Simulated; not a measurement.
## Single-point calculation of Ag$_{2}$H$_{3}$ (charge −1)

System: Ag$_{2}$H$_{3}$, charge −1.
Method: UKS PBE0-D4/def2-SVP.

The geometry comes from this level: r2SCAN-D4/def2-TZVPD.

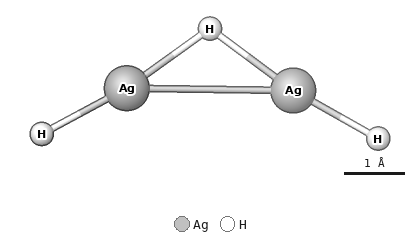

*The structure (ball-and-stick view, seen at a tilt). Sticks mark near contacts.*

Bond lengths as drawn: Ag–Ag 2.83 Å and Ag–H 1.65 to 1.76 Å.

The input:
```yaml
crystal:
  periodic: [false, false, false]
  atoms:
    - {symbol: Ag, position_ang: [-0.596505, -1.247433, -0.319447]}
    - {symbol: Ag, position_ang: [0.402523, 1.292389, 0.426247]}
    - {symbol: H, position_ang: [1.602441, 2.429686, 0.427870]}
    - {symbol: H, position_ang: [-0.991028, 0.229623, 0.545585]}
    - {symbol: H, position_ang: [-0.417431, -2.704265, -1.080255]}
basis:
  gaussian: {orbitals: def2-SVP}
total_charge: -1
magnetization: {spin_polarized: true, initial_magnetization: 0}
hamiltonian: {xc: pbe0, dispersion: d4}
output: {orbitals: {seedname: orbitals}}
```

Launch command:
```bash
dft run in.yaml --threads 4 --pin off --events-out ev --progress --plain --max-ram 3916MiB
```

What the program printed:
```
Functional definition: PBE0
  name "PBE0"
  cite "Adamo & Barone, J. Chem. Phys. 110, 6158 (1999) doi:10.1063/1.478522"
  cite "Perdew, Burke & Ernzerhof, Phys. Rev. Lett. 77, 3865 (1996) doi:10.1103/PhysRevLett.77.3865"
  parent pbe
  parameter a = 0.25
  parameter kappa = 0.804
  parameter beta = 0.06672455060314922
  exchange = (1 - a)*pbe_x(kappa = kappa, mu = beta*pi^2/3) + a*exact_x
  correlation = pbe_c(beta = beta)
809 factors; integrals over basis functions are off by at most 7.4e-4 eV
mean field evaluation 1: about -8046.0897 eV, gradient 1.6e1 eV
mean field evaluation 2: about -8045.6894 eV, gradient 1.9e1 eV
mean field evaluation 4: about -8047.3132 eV, gradient 6.0e-1 eV
mean field evaluation 8: about -8047.4708 eV, gradient 3.8e-2 eV
mean field evaluation 16: about -8047.4708 eV, gradient 4.8e-5 eV
mean field -8047.47078474 eV, -295.7390965674 hartree, gradient 4.8e-5 eV, S^2 0.000000; 0 other end points of the search recorded, 0 dependent functions left out
reference -8047.47081799 eV, -295.7390977894 hartree; 21, 21 occupied and 56, 56 virtual orbitals, 809 factors
Total energy: -8047.61430358 eV, -295.7443707878 hartree
```

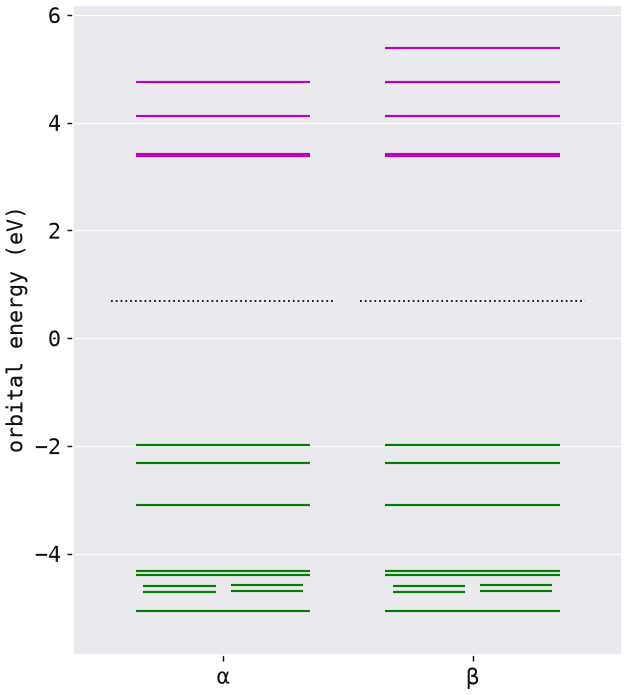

*Orbital energies near the frontier for α and β spins; the dotted line parts filled from empty levels, and levels within 0.02 eV of each other stand side by side.*

α: highest filled −1.99 eV, lowest empty 3.37 eV, 5.36 eV apart; β: highest filled −1.99 eV, lowest empty 3.37 eV, 5.36 eV apart.

Results in brief:

- outcome: converged
- total energy: −8047.6143 eV
- mean-field energy: −8047.4708 eV
- dispersion energy: −0.1435 eV
- SCF solution under orbital rotations: stable
- HOMO: −1.99 eV
- LUMO: 3.37 eV
- hardware: 4 threads of Arm Neoverse V1, 23 GiB of memory available, shared host
- wall time: 1.7 s (CPU time 6.1 s)
- peak memory: 0.29 GiB
